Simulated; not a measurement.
## CaO (Fm-3m): V_O-H, q = 0

How does the lattice of CaO (Fm-3m) respond to V_O-H at charge 0, and which states lie at the filling edge? The model is a cell of 54 host atoms with 1 O taken out and 1 H put in.

Program: an electronic-structure code. Level of theory: plane-wave PAW DFT, r2SCAN; relaxation and single points of a defect supercell. Results are calculated unless marked as measured.

**1. The structure**

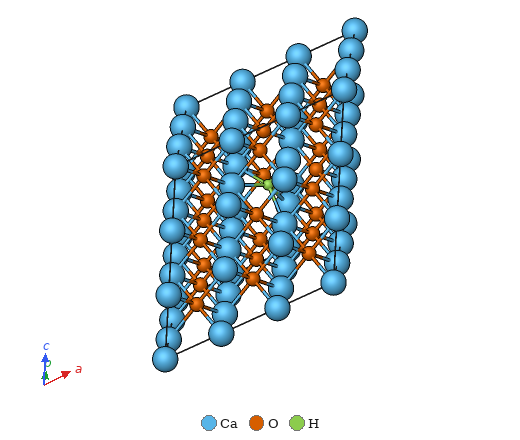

The starting structure, seen slightly off an axis (calcium blue, oxygen orange, hydrogen green). Bonds to atoms that aren't drawn are left out. Some periodic images of atoms are drawn too.

The cell holds 54 atoms: 27 Ca, 26 O and 1 H. Its edges and angles: a = 10.173 Å, b = 10.173 Å, c = 10.173 Å, α = 60.0°, β = 60.0°, γ = 60.0°. It derives from CaO (space group Fm-3m). Nearest the centre at fractional (0.500, 0.500, 0.500): H54 at 0.70 Å, Ca46 at 2.40 Å, Ca34 at 2.40 Å, Ca50 at 2.40 Å, Ca28 at 2.40 Å, Ca32 at 2.40 Å, Ca44 at 2.40 Å, O22 at 3.39 Å.

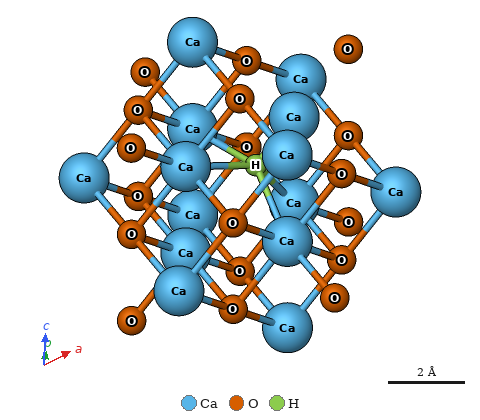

The atoms within 5 Å of the centre. Bonds to atoms that aren't drawn are left out.

The host's dielectric constants go in as inputs: 3.85 for the electrons alone, 16.67 with the ions, computed on the host (DFPT, PBEsol, on the r2SCAN cell), and a cell off the functional's own equilibrium shifts the ionic part.

The cell's shortest repeat is 10.2 Å.

The total moment is held at 1 μB.

**2. Geometry, r2SCAN**

Each atom starts 0.05 Å or so off its site in a random direction: a symmetric start keeps its symmetry, and would miss off-centre moves and Jahn–Teller distortions. Forces are taken at one point at (¼, ¼, ¼). The electron count is odd, so at least one spin is unpaired; this run locks the moment at 1 μB.

Contents of q0_M1.relax/input.yaml:

```yaml
crystal:
  lattice:
    - [0.0, 7.19307716, 7.19307716]
    - [7.19307716, 0.0, 7.19307716]
    - [7.19307716, 7.19307716, 0.0]
  atoms:
    - { symbol: Ca, position: [0.0, 0.0, 0.0] }
    - { symbol: O, position: [0.16666667, 0.16666667, 0.16666667] }
    - { symbol: Ca, position: [0.0, 0.0, 0.33333333] }
    - { symbol: O, position: [0.16666667, 0.16666667, 0.5] }
    - { symbol: Ca, position: [0.0, 0.0, 0.66666667] }
    - { symbol: O, position: [0.16666667, 0.16666667, 0.83333333] }
    - { symbol: Ca, position: [0.0, 0.33333333, 0.0] }
    - { symbol: O, position: [0.16666667, 0.5, 0.16666667] }
    - { symbol: Ca, position: [0.0, 0.33333333, 0.33333333] }
    - { symbol: O, position: [0.16666667, 0.5, 0.5] }
    - { symbol: Ca, position: [0.0, 0.33333333, 0.66666667] }
    - { symbol: O, position: [0.16666667, 0.5, 0.83333333] }
    - { symbol: Ca, position: [0.0, 0.66666667, 0.0] }
    - { symbol: O, position: [0.16666667, 0.83333333, 0.16666667] }
    - { symbol: Ca, position: [0.0, 0.66666667, 0.33333333] }
    - { symbol: O, position: [0.16666667, 0.83333333, 0.5] }
    - { symbol: Ca, position: [0.0, 0.66666667, 0.66666667] }
    - { symbol: O, position: [0.16666667, 0.83333333, 0.83333333] }
    - { symbol: Ca, position: [0.33333333, 0.0, 0.0] }
    - { symbol: O, position: [0.5, 0.16666667, 0.16666667] }
    - { symbol: Ca, position: [0.33333333, 0.0, 0.33333333] }
    - { symbol: O, position: [0.5, 0.16666667, 0.5] }
    - { symbol: Ca, position: [0.33333333, 0.0, 0.66666667] }
    - { symbol: O, position: [0.5, 0.16666667, 0.83333333] }
    - { symbol: Ca, position: [0.33333333, 0.33333333, 0.0] }
    - { symbol: O, position: [0.5, 0.5, 0.16666667] }
    - { symbol: Ca, position: [0.33333333, 0.33333333, 0.33333333] }
    - { symbol: Ca, position: [0.33333333, 0.33333333, 0.66666667] }
    - { symbol: O, position: [0.5, 0.5, 0.83333333] }
    - { symbol: Ca, position: [0.33333333, 0.66666667, 0.0] }
    - { symbol: O, position: [0.5, 0.83333333, 0.16666667] }
    - { symbol: Ca, position: [0.33333333, 0.66666667, 0.33333333] }
    - { symbol: O, position: [0.5, 0.83333333, 0.5] }
    - { symbol: Ca, position: [0.33333333, 0.66666667, 0.66666667] }
    - { symbol: O, position: [0.5, 0.83333333, 0.83333333] }
    - { symbol: Ca, position: [0.66666667, 0.0, 0.0] }
    - { symbol: O, position: [0.83333333, 0.16666667, 0.16666667] }
    - { symbol: Ca, position: [0.66666667, 0.0, 0.33333333] }
    - { symbol: O, position: [0.83333333, 0.16666667, 0.5] }
    - { symbol: Ca, position: [0.66666667, 0.0, 0.66666667] }
    - { symbol: O, position: [0.83333333, 0.16666667, 0.83333333] }
    - { symbol: Ca, position: [0.66666667, 0.33333333, 0.0] }
    - { symbol: O, position: [0.83333333, 0.5, 0.16666667] }
    - { symbol: Ca, position: [0.66666667, 0.33333333, 0.33333333] }
    - { symbol: O, position: [0.83333333, 0.5, 0.5] }
    - { symbol: Ca, position: [0.66666667, 0.33333333, 0.66666667] }
    - { symbol: O, position: [0.83333333, 0.5, 0.83333333] }
    - { symbol: Ca, position: [0.66666667, 0.66666667, 0.0] }
    - { symbol: O, position: [0.83333333, 0.83333333, 0.16666667] }
    - { symbol: Ca, position: [0.66666667, 0.66666667, 0.33333333] }
    - { symbol: O, position: [0.83333333, 0.83333333, 0.5] }
    - { symbol: Ca, position: [0.66666667, 0.66666667, 0.66666667] }
    - { symbol: O, position: [0.83333333, 0.83333333, 0.83333333] }
    - { symbol: H, position: [0.548786, 0.451214, 0.548786] }
  host:
    repeats: [3, 3, 3]
    atoms:
      - { symbol: Ca, position: [0.0, 0.0, 0.0] }
      - { symbol: O, position: [0.5, 0.5, 0.5] }
basis:
  ecutwfc: 500
  xc_grid: 2
hamiltonian:
  xc: r2scan
  pseudopotentials: { kind: paw, paw: { folder: soft_1 } }
kpoints:
  mp_grid: { grid: [1, 1, 1], shift: [0.25, 0.25, 0.25] }
magnetization:
  spin_polarized: true
  initial_magnetization: 1
  spin_locking: { lock_magnetization: hard }
scf:
  occupations: { method: fixed }
  max_iter: 100
output:
  forces: true
  charged_corrections:
    epsilon: 3.85
    static_epsilon: 16.67
    defect_position: [0.5, 0.5, 0.5]
relax:
  f_tol: 0.02
  max_steps: 80
  random_displacement: { amplitude: 0.05, seed: 2491 }
checkpoint:
  write: "../q0_M1.relax.run"
  compress: false
  write_wavefunctions: true
  write_every: 100000
```

Command:

```bash
$ dft run input.yaml --threads 4 --pin off --max-ram 15073MiB --backend cpu --events-out ev --progress --plain --runs-dir out
```

Numbers of over 12 decimals in the logs are rounded to 6 here.

The program printed:

```text
[... repeated set-up lines and file paths are left out, and long positions are rounded to six places ...]
Warning: This run holds its total moment fixed (magnetization.spin_locking.lock_magnetization: hard) and mixes its density by anderson or broyden (scf.mixing.algorithm, typed or taken by auto). [...]
Engine: dft, aarch64-unknown-linux-gnu
Pseudopotentials: kind: paw
Pseudopotential: Ca, paw, valence charge 10, recommended cutoff 500 eV (meta_gga), soft_1/Ca.paw
Pseudopotential: O, paw, valence charge 6, recommended cutoff 500 eV (meta_gga), soft_1/O.paw
Pseudopotential: H, paw, valence charge 1, recommended cutoff 500 eV (meta_gga), soft_1/H.paw
Functional definition: r2SCAN
  parameter k0 = 0.174
  parameter k1 = 0.065
  parameter a1 = 4.9479
  exchange = r2scan_x(k0 = k0, k1 = k1, a1 = a1)
  correlation = r2scan_c
Crystal: 54 atoms, lattice volume = 744.345 Å³
Basis set: ecut = 500 eV, 18883 PW (Γ), exchange–correlation on 150×150×150 points (8 copies of the dense FFT grid, shifted against one another)
Bands: 268, of which v1, the nominal top of the filled ones, is band 214 counted from 1 (213 counted from 0)
Symmetry: 1 space group operations
k-points: 1
Non-local potential: Ca, projectors of the file, l = 0: 3, l = 1: 2, l = 2: 2
Non-local potential: O, projectors of the file, l = 0: 2, l = 1: 2, l = 2: 1
Non-local potential: H, projectors of the file, l = 0: 2, l = 1: 1
PAW form: soft (Blöchl's): semilocal exchange-correlation on the pseudo side does not see the compensation charge
PAW frozen core: Ca, regenerated for the run's functional (the file was generated under x = pbe(κ = 0.804, μ = 0.219515), c = pbe(β = 0.066725))
PAW frozen core: O, regenerated for the run's functional (the file was generated under x = pbe(κ = 0.804, μ = 0.219515), c = pbe(β = 0.066725))
PAW one-centre angular grid: Ca, 302 points (default); XC on 160 Gauss nodes
PAW one-centre angular grid: O, 302 points (default); XC on 160 Gauss nodes
PAW one-centre angular grid: H, 302 points (default); XC on 160 Gauss nodes
Initial density: superposition of atomic densities (chi_scale 0.1, normalization cell, long waves kept (reshape's long-wave potential 0.31 eV rms))
Starting moments: Σ|m| = 1 μB on 54 of 54 sites
Initial wavefunctions: pseudopotential atomic-orbital guess
Functional: x = r2scan, c = r2scan; τ floored in thin density (d = 2e-4 eV/Å³)
SCF iter   1: F=—  HF=-64087.473520 eV  |F-HF|=—  |Δ(HF+E_count)|=         —  Δρ=4.62e-2 (↑4.62e-2 ↓4.56e-2)  dr2=5.98e1  dr2_τ=3.17e-1  dr2_m=4.69e-2  M=1.000 μB ∫|m|=1.042 μB  β_m=1.20  ethr=3.10e-3  ⟨swp⟩=10.0  Hψ=2280  notcnv=0  defer=100
preconditioner: auto → Resta (q_TF=auto, 2.487 Å⁻¹)  ε∞=3.1  [insulator: Δε(μ)=0.441 eV  Ē_g=18.325 eV  n_scr=180 (ndim 8)  ℏωp=26.3 eV  f_vac=0.000  ε∞_Penn≈3.1]
spin=Collinear: Resta preconditioning applied to the charge; magnetization (m = ρ↑ − ρ↓) channel mixes plain (no charge-response kernel on spin).
SCF iter   2: F=—  HF=-64080.798632 eV  |F-HF|=—  |Δ(HF+E_count)|=    6.67e0  Δρ=1.92e-2 (↑1.92e-2 ↓1.91e-2)  dr2=1.24e1  dr2_τ=2.33e-1  dr2_m=1.91e-3  M=1.000 μB ∫|m|=1.082 μB  β_m=1.20  ethr=3.10e-3  ⟨swp⟩=5.5  Hψ=1194  notcnv=0  defer=103  κ⁻¹=1.0e0(r=1)
SCF iter   3: F=—  HF=-64080.245151 eV  |F-HF|=—  |Δ(HF+E_count)|=   5.53e-1  Δρ=1.21e-2 (↑1.20e-2 ↓1.21e-2)  dr2=5.09e0  dr2_τ=5.05e-2  dr2_m=3.71e-4  M=1.000 μB ∫|m|=1.058 μB  β_m=1.20  ethr=2.89e-3  ⟨swp⟩=3.0  Hψ=671  notcnv=0  defer=104  κ⁻¹=3.7e-2(r=2)
SCF iter   4: F=—  HF=-64081.383848 eV  |F-HF|=—  |Δ(HF+E_count)|=    1.14e0  Δρ=4.70e-3 (↑4.70e-3 ↓4.66e-3)  dr2=5.78e-1  dr2_τ=8.57e-3  dr2_m=7.93e-4  M=1.000 μB ∫|m|=1.056 μB  β_m=1.20  ethr=1.19e-3  ⟨swp⟩=4.0  Hψ=1558  notcnv=0  defer=103  κ⁻¹=7.0e-3(r=3)
SCF iter   5: F=—  HF=-64081.540825 eV  |F-HF|=—  |Δ(HF+E_count)|=   1.57e-1  Δρ=2.93e-3 (↑2.93e-3 ↓2.92e-3)  dr2=1.71e-1  dr2_τ=3.72e-3  dr2_m=5.26e-5  M=1.000 μB ∫|m|=1.050 μB  β_m=1.20  ethr=1.35e-4  ⟨swp⟩=3.0  Hψ=683  notcnv=0  defer=105  κ⁻¹=6.9e-4(r=4)
SCF iter   6: F=—  HF=-64081.582494 eV  |F-HF|=—  |Δ(HF+E_count)|=   4.17e-2  Δρ=6.80e-4 (↑6.60e-4 ↓6.80e-4)  dr2=1.26e-2  dr2_τ=2.36e-4  dr2_m=3.63e-4  M=1.000 μB ∫|m|=1.048 μB  β_m=1.20  ethr=4.00e-5  ⟨swp⟩=5.0  Hψ=799  notcnv=0  defer=105  κ⁻¹=1.7e-4(r=5)
SCF iter   7: F=—  HF=-64081.585261 eV  |F-HF|=—  |Δ(HF+E_count)|=   2.77e-3  Δρ=3.54e-4 (↑3.54e-4 ↓3.51e-4)  dr2=3.93e-3  dr2_τ=7.37e-5  dr2_m=7.39e-5  M=1.000 μB ∫|m|=1.047 μB  β_m=1.20  ethr=2.94e-6  ⟨swp⟩=4.0  Hψ=908  notcnv=0  defer=105  κ⁻¹=6.1e-5(r=6)
SCF iter   8: F=—  HF=-64081.587897 eV  |F-HF|=—  |Δ(HF+E_count)|=   2.64e-3  Δρ=2.47e-4 (↑2.47e-4 ↓2.23e-4)  dr2=2.05e-3  dr2_τ=3.19e-5  dr2_m=2.25e-5  M=1.000 μB ∫|m|=1.046 μB  β_m=1.20  ethr=9.19e-7  ⟨swp⟩=3.5  Hψ=817  notcnv=0  defer=105  κ⁻¹=1.1e-5(r=7)
SCF iter   9: F=—  HF=-64081.588318 eV  |F-HF|=—  |Δ(HF+E_count)|=   4.21e-4  Δρ=1.77e-4 (↑1.77e-4 ↓1.61e-4)  dr2=9.93e-4  dr2_τ=1.71e-5  dr2_m=5.46e-6  M=1.000 μB ∫|m|=1.046 μB  β_m=1.20  ethr=4.80e-7  ⟨swp⟩=4.0  Hψ=606  notcnv=0  defer=105  κ⁻¹=4.2e-6(r=8)
[...]
relax step   3: F+E_penalty+E_count = -64083.10346475 eV  Δ(F+E_penalty+E_count) = -3.231e-1 eV  max|allowed force component| = 4.968e-1 eV/Å  Δτ_max = 0.1950 Å  (9 SCF iters, dr2 threshold 6.71e-5 eV, accepted)
relax step   4: F+E_penalty+E_count = -64083.26345120 eV  Δ(F+E_penalty+E_count) = -1.600e-1 eV  max|allowed force component| = 3.104e-1 eV/Å  Δτ_max = 0.1952 Å  (10 SCF iters, dr2 threshold 1.54e-5 eV, accepted)
relax step   5: F+E_penalty+E_count = -64083.38565195 eV  Δ(F+E_penalty+E_count) = -1.222e-1 eV  max|allowed force component| = 6.111e-2 eV/Å  Δτ_max = 0.2000 Å  (8 SCF iters, dr2 threshold 2.21e-5 eV, accepted)
relax step   6: F+E_penalty+E_count = -64083.38324156 eV  Δ(F+E_penalty+E_count) = +2.410e-3 eV  max|allowed force component| = 1.091e-1 eV/Å  Δτ_max = 0.0207 Å  (10 SCF iters, rejected (line search))
[...]
relax step   7: F+E_penalty+E_count = -64083.39043035 eV  Δ(F+E_penalty+E_count) = -4.778e-3 eV  max|allowed force component| = 1.827e-2 eV/Å  Δτ_max = 0.0103 Å  (10 SCF iters, accepted)
NSCF: frozen V_eff on 1 k-points
the band table was solved once a step of the walk had ended and its energy, with any forces and stress, was formed, with the checks that follow a solve (2462 applications of the Hamiltonian). They found nothing against the state; [...]
iter 1 solved again at ethr=1.18e-12 eV; its pass at ethr=3.10e-3 eV (dr2=5.04e-9 eV) is discarded
SCF iter   1: F=—  HF=-64083.390430 eV  |F-HF|=—  |Δ(HF+E_count)|=         —  Δρ=6.15e-7 (↑5.40e-7 ↓6.15e-7)  dr2=4.97e-9  dr2_τ=1.71e-10  dr2_m=1.48e-10  M=1.000 μB ∫|m|=1.136 μB  β_m=1.20  ethr=1.18e-12  ⟨swp⟩=2.0  Hψ=1916  notcnv=0
SCF iter   2: F=-64083.390430 eV  HF=-64083.390430 eV  |F-HF|=1.67e-9  |Δ(HF+E_count)|=  3.06e-10  Δρ=4.09e-7 (↑4.05e-7 ↓4.09e-7)  dr2=2.54e-9  dr2_τ=9.12e-11  dr2_m=1.71e-11  M=1.000 μB ∫|m|=1.136 μB  ethr=1.17e-12  ⟨swp⟩=2.0  Hψ=971  notcnv=0
SCF 8 converged in 2 iterations: F = -64083.390430 eV  dr2 = 2.54e-9
NSCF: frozen V_eff on 1 k-points
the band table was solved once a step of the walk had ended and its energy, with any forces and stress, was formed, with the checks that follow a solve (1734 applications of the Hamiltonian). They found nothing against the state; [...]
SCF converged after 2 iterations
Stability not checked: this state was not tested for a lower state beside it, because the mixer in use, unlike msr1, does not test its closes by its own steps (another_mixer; see scf.mixing.algorithm and scf.lower_state_search)
Magnetization: 1.0000 μB (214.0000 up, 213.0000 down)
Absolute magnetization: 1.1379 μB (∫|ρ↑−ρ↓|, with the PAW one-centre terms)
Spin contamination: 0.0004 ħ² per cell (⟨S²⟩ above its minimum at these occupations)
Per-site moments (μB) at R_I (Å): [(0.021923, 0.990315), (-0.000470676, 0.986329), (0.013948, 0.986556), [... 51 left out ...]
Free energy (F): -64083.390430 eV
Harris-Foulkes:  -64083.390430 eV  (|F-HF|=1.67e-9)
Internal energy: -64083.390430 eV  (E = F + TS)
E sigma→0 (E₀):  -64083.390430 eV
Fermi energy:    11.958421 (↑ 11.958421, ↓ 7.245799) eV
--- Per-component energies (eV) ---
  E_band       = -3066.063510
  E_kinetic    = 11372.176140
  E_local      = -24136.530185  (includes V_loc(G=0)·N_el)
  E_nonlocal   = 3764.445388
  E_hartree    = 8061.022955
  E_xc         = -5342.393120
  E_vxc        = -7605.510213  (∫ρ·V_xc dr)
  E_paw        = -27803.195396  (= ΣΔE_a)
  E_vpaw       = -3049.002697  (= ΣTr[D̂ρ^β])
  E_aug_tail   = 0.006842  (compensation charges beyond the density's cutoff)
  E_vtau       = 466.305324  (kinetic-family band-sum trace: ∫τ·v_τ [+ j·A + Jᵃ·Aᵃ] dr)
  E_ewald      = -29992.134616
  E_core_change = -6.788439  (= ΣΔE_core)
  E_smearing   = -0.000000  (= −TS)
  E_closure    = -0.000000  (closes the sum)
  Σ components = -64083.390430   (vs F -64083.390430, Δ=0.00e0)
--- Forces (eV/Å), atoms counted from 1 ---
  atom   1  Ca     0.00218066    -0.00563233     0.00218586
  atom   2  O     -0.00433904     0.00880657    -0.00219460
  [... 9 atoms left out ...]
  atom  12  O      0.00411530    -0.00407963     0.00005294
  [... 15 atoms left out ...]
  atom  28  Ca    -0.00348397     0.00600926    -0.01535273
  atom  29  O     -0.00084411     0.00745887    -0.00100076
  [... 1 atom left out ...]
  atom  31  O      0.00073409    -0.00374179    -0.00163867
  atom  32  Ca    -0.01230994     0.00146305    -0.01190358
  [... 1 atom left out ...]
  atom  34  Ca    -0.00070549     0.00518529     0.00094410
  [... 9 atoms left out ...]
  atom  44  Ca    -0.01920412     0.00835795    -0.00182245
  [... 1 atom left out ...]
  atom  46  Ca    -0.00047840    -0.00123326     0.00227518
  [... 3 atoms left out ...]
  atom  50  Ca    -0.00004352     0.00577365     0.00943927
  [... 3 atoms left out ...]
  atom  54  H      0.00623667    -0.00476773    -0.00332011
  max |Σ_I F_I| component: 5.05e-2 eV/Å
--- Band table (eV) ---
  k-point 0 ↑: bands = ["-31.7258", "-31.7006", "-31.6974", "-31.6968", [... 260 left out ...] "15.7486", "15.7859", "15.7874", "15.8543"]
  k-point 0 ↓: bands = ["-31.6982", "-31.6728", "-31.6695", "-31.6689", [... 260 left out ...] "15.7832", "15.8227", "15.8240", "15.8819"]
--- Relaxed structure (7 steps of the walk, 6 accepted, 0 SCFs on fresh bases) ---
  F+E_penalty+E_count = -64083.39043035 eV   max|allowed force component| = 1.827e-2 eV/Å
  atoms:
    - { symbol: Ca, position: [0.001844, -0.001720, 0.001041] }
    - { symbol: O, position: [0.168324, 0.165243, 0.167670] }
    [... 9 atoms left out ...]
    - { symbol: O, position: [0.171233, 0.498323, 0.831600] }
    [... 15 atoms left out ...]
    - { symbol: Ca, position: [0.328786, 0.325468, 0.673247] }
    - { symbol: O, position: [0.501691, 0.498417, 0.832734] }
    [... 1 atom left out ...]
    - { symbol: O, position: [0.501771, 0.828989, 0.170392] }
    - { symbol: Ca, position: [0.328549, 0.671113, 0.327883] }
    [... 1 atom left out ...]
    - { symbol: Ca, position: [0.329315, 0.671480, 0.674110] }
    [... 9 atoms left out ...]
    - { symbol: Ca, position: [0.673903, 0.325488, 0.328108] }
    [... 1 atom left out ...]
    - { symbol: Ca, position: [0.674918, 0.325791, 0.674244] }
    [... 3 atoms left out ...]
    - { symbol: Ca, position: [0.674702, 0.671344, 0.328768] }
    [... 3 atoms left out ...]
    - { symbol: H, position: [0.502139, 0.498142, 0.500873] }
```

It took 4.3 min on 4 threads of Arm Neoverse V2, shared host; peak memory 3.1 GiB.

Relaxation path:

| step | energy less that of the first step (eV) | largest force component (eV/Å) |
| --- | --- | --- |
| 1 | 0.0000 | 4.8890 |
| 2 | -1.1918 | 1.0362 |
| 3 | -1.5149 | 0.4968 |
| 4 | -1.6748 | 0.3104 |
| 5 | -1.7970 | 0.0611 |
| 6 | -1.7946 | 0.1091 |
| 7 | -1.8018 | 0.0183 |

Relaxation step 6 was tried and not accepted.

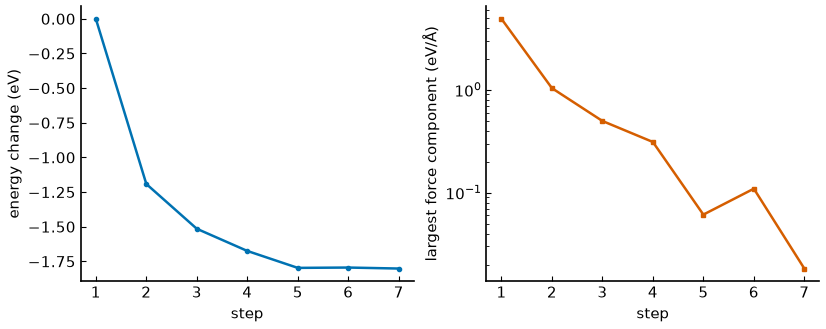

Energy and largest force along the relaxation.

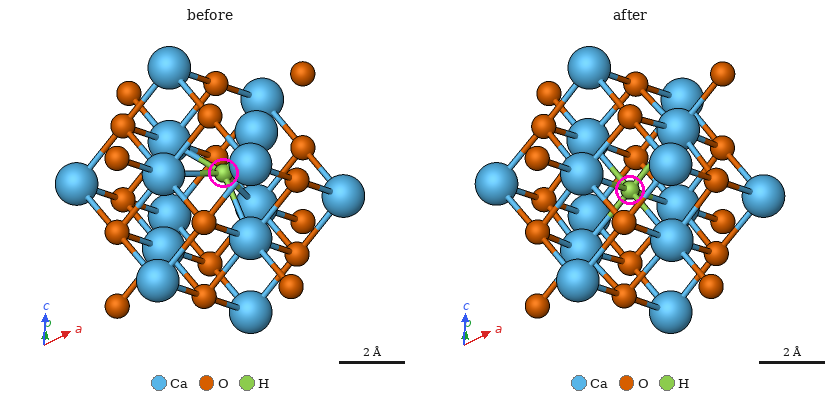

Before and after: the atoms that start within 5 Å of the centre. H54, which moves most, is ringed if it is among them. Bonds to atoms that aren't drawn are left out.

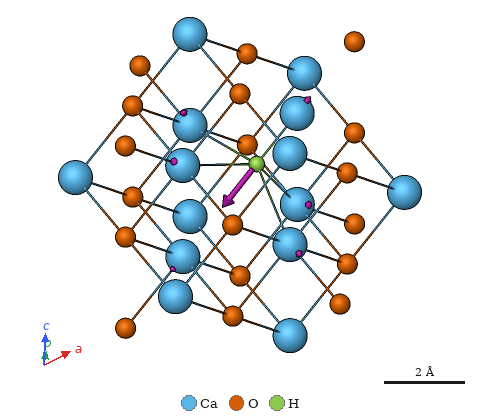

Displacements in the relaxation from the typed sites near the centre, exaggerated, the mean shift taken out; the longest in the cell stands for 0.69 Å. Bonds to atoms that aren't drawn are left out.

The atoms that moved most (Å, from the sites as typed, ahead of the random displacement, the mean shift of all atoms taken out):

| atom | dx | dy | dz | length |
| --- | --- | --- | --- | --- |
| H54 | -0.003 | -0.687 | 0.001 | 0.687 |
| Ca46 | 0.005 | 0.107 | 0.004 | 0.107 |
| Ca34 | 0.093 | 0.018 | 0.005 | 0.094 |
| Ca50 | 0.005 | 0.018 | 0.091 | 0.093 |
| Ca28 | -0.005 | 0.008 | -0.090 | 0.091 |
| Ca44 | -0.090 | 0.007 | -0.005 | 0.090 |
| Ca32 | -0.003 | -0.081 | -0.003 | 0.081 |
| O16 | -0.019 | 0.033 | 0.000 | 0.038 |

The largest force component ends at 0.0183 eV/Å, within the tolerance of 0.02 eV/Å. The energy fell by 1.80 eV, counted from the randomly displaced start.

The atoms nearest to the centre after the run:

| atom | distance (Å) |
| --- | --- |
| H54 | 0.023 |
| Ca32 | 2.471 |
| Ca34 | 2.486 |
| Ca28 | 2.487 |
| Ca50 | 2.489 |
| Ca44 | 2.492 |
| Ca46 | 2.512 |
| O16 | 3.346 |
| O31 | 3.350 |
| O12 | 3.359 |
| O10 | 3.360 |
| O26 | 3.365 |
| O43 | 3.367 |
| O33 | 3.370 |
| O24 | 3.378 |
| O22 | 3.379 |

Neighbours of the added atoms: H54: Ca44 2.48, Ca50 2.49, Ca28 2.49 Å.

[end of part 1 of 2]

[Logs are printed without paths, hosts, clocks, repeated set-up lines and the standing remarks that a program may print on its own settings, such as how far it seeks lower states.]

[Hosts, paths, dates, database ids (printed as entryN), source tags and the programs' standing remarks are cut or masked in the printed files.]

[A defect's name tells the site on which it was built; relaxed atoms can leave that site.]

[For some hosts the program warned that the k-mesh of the response run may be too coarse for force constants and the static dielectric constant; such warnings are not shown here.]
